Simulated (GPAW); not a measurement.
System: ScB₂, space group P6/mmm (No. 191).

The given structure:
```
Sc B
1.0
     3.15000    0.00000    0.00000
    -1.57500    2.72798    0.00000
     0.00000    0.00000    3.52000
Sc B
1 2
Cartesian
  0.0000 0.0000 0.0000
  1.5750 0.9093 1.7600
  0.0000 1.8187 1.7600
```

Computed with GPAW 26.7.0: PAW DFT in plane waves, on a grid or in atomic orbitals, no spin polarisation; energies at scaled volumes of the given cell, shape and fractions fixed, counted from the fit's minimum, third-order Birch-Murnaghan fit. Level: PBE.

- k mesh: 10×10×8
- occupations: Fermi–Dirac
- smearing width: 0.05 eV
- potentials: GPAW PAW data sets (gpaw data 1.2.1)
- wave cutoff: 800 eV
- program settings: basis pw

Predict the energy and pressure against volume. The volume takes the values 9.48, 9.68, 9.88, 10.08, 10.28, 10.49, 10.69 Å³/atom.

A third-order Birch–Murnaghan fit gives V0 = 10.03 Å³/atom, B0 = 194 GPa and B′ = 3.8. The energy is 19.86 meV/atom at volume 9.48 Å³/atom and 23.78 meV/atom at 10.69 Å³/atom; the lowest computed point is at volume 10.08 Å³/atom (0.19 meV/atom), in a single well. The pressure falls from 11.91 GPa at volume 9.48 Å³/atom to −11.13 GPa at 10.69 Å³/atom, and changes sign near 10.02 Å³/atom.

```json
{"volume (Å³/atom)": "9.48", "energy (meV/atom)": "19.86", "pressure (GPa)": "11.91"}
{"volume (Å³/atom)": "9.68", "energy (meV/atom)": "7.69", "pressure (GPa)": "7.08"}
{"volume (Å³/atom)": "9.88", "energy (meV/atom)": "1.31", "pressure (GPa)": "2.70"}
{"volume (Å³/atom)": "10.08", "energy (meV/atom)": "0.19", "pressure (GPa)": "-1.27"}
{"volume (Å³/atom)": "10.28", "energy (meV/atom)": "3.85", "pressure (GPa)": "-4.88"}
{"volume (Å³/atom)": "10.49", "energy (meV/atom)": "11.84", "pressure (GPa)": "-8.16"}
{"volume (Å³/atom)": "10.69", "energy (meV/atom)": "23.78", "pressure (GPa)": "-11.13"}
```

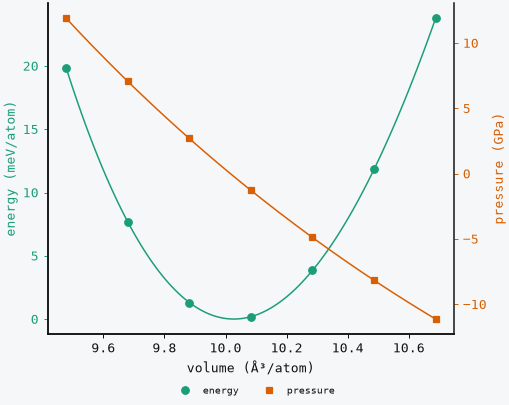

Limits of the calculation: shape and atomic fractions are frozen while scaling, which makes layered, chain and framework solids too stiff.

Cost: the PBE equation of state behind this (3 atoms in its input) took 5 min (wall time) on one thread of Intel Xeon Platinum 8375C (Ice Lake). The host was shared, so the time is rough.
